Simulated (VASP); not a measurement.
# Neighbours in AgI, shell by shell

AgI, cubic, space group F4̄3m (No. 216), with a = 6.571 Å. Cell and atoms were relaxed with r²SCAN in VASP.

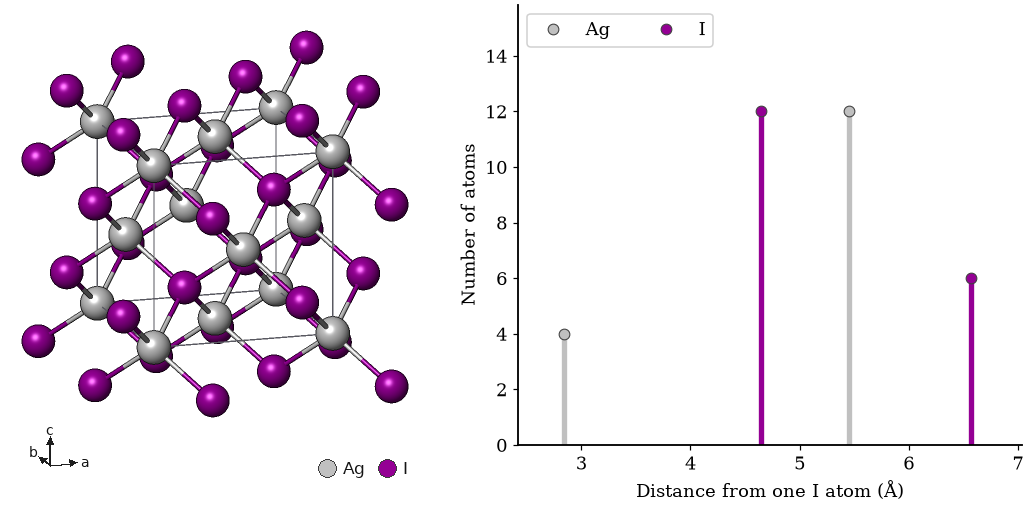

Counting outward from one I, the atoms come in shells: 4 Ag at 2.85 Å, 12 I at 4.65 Å, 12 Ag at 5.45 Å and 6 I at 6.57 Å. These are the distances at which a pair distribution function of the crystal peaks. The nearest other I atoms lie 4.65 Å away, 1.63 times as far as the first shell.

| distance (Å) | element | atoms |
| --- | --- | --- |
| 2.845 | Ag | 4 |
| 4.646 | I | 12 |
| 5.448 | Ag | 12 |
| 6.571 | I | 6 |

The run (VASP, cell relaxation, r2SCAN, AgI, 2 atoms, k-mesh 6×6×6, cutoff 500 eV) took 1.7 min on 4 MPI ranks of AMD EPYC 7R43 (Zen 3), shared host.
